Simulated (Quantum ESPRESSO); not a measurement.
# Zone-centre vibrations of SrO

SrO, cubic, space group Fm3̄m (No. 225); a = 5.061 Å. Zone-centre modes computed with LDA in Quantum ESPRESSO (a plane-wave cutoff of 1252 eV and 8 × 8 × 8 k-points), at the computed lattice constants. Each line is drawn with a width of 8 cm⁻¹, chosen for the plot; the lines are those of transverse modes, and the longitudinal ones of polar modes lie higher.

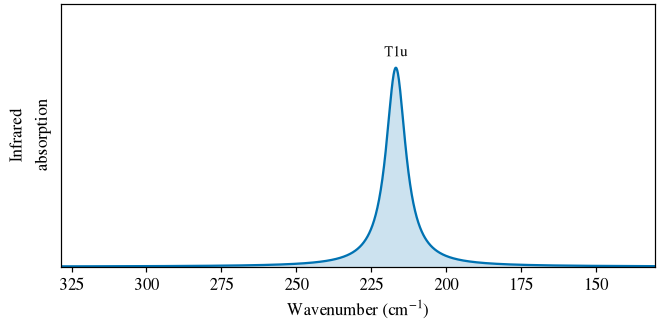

With two atoms in the primitive cell there are 3 optical modes. The two transverse ones lie at 216.7 cm⁻¹; the longitudinal one is lifted by its electric field.

Measured cost of this study's runs, whether or not they are used above (LDA, SrO, 2 atoms, k-mesh 8×8×8, cutoff 92 Ry), on shared hosts:

| program | run | hardware | wall time |
| --- | --- | --- | --- |
| Quantum ESPRESSO's pw.x | SCF | 4 MPI ranks of Arm Neoverse V2 | 6.9 s |
| Quantum ESPRESSO's ph.x | phonons by linear response | 4 MPI ranks of Arm Neoverse V2 | 1.8 min |
| Quantum ESPRESSO's dynmat.x | zone-centre modes, IR and Raman | 1 thread of Arm Neoverse V2 | 0.47 s |

Each time is that of one step. Some steps read the files of earlier runs, which need not all be listed here.

[This study's Quantum ESPRESSO runs used version 7.5.]
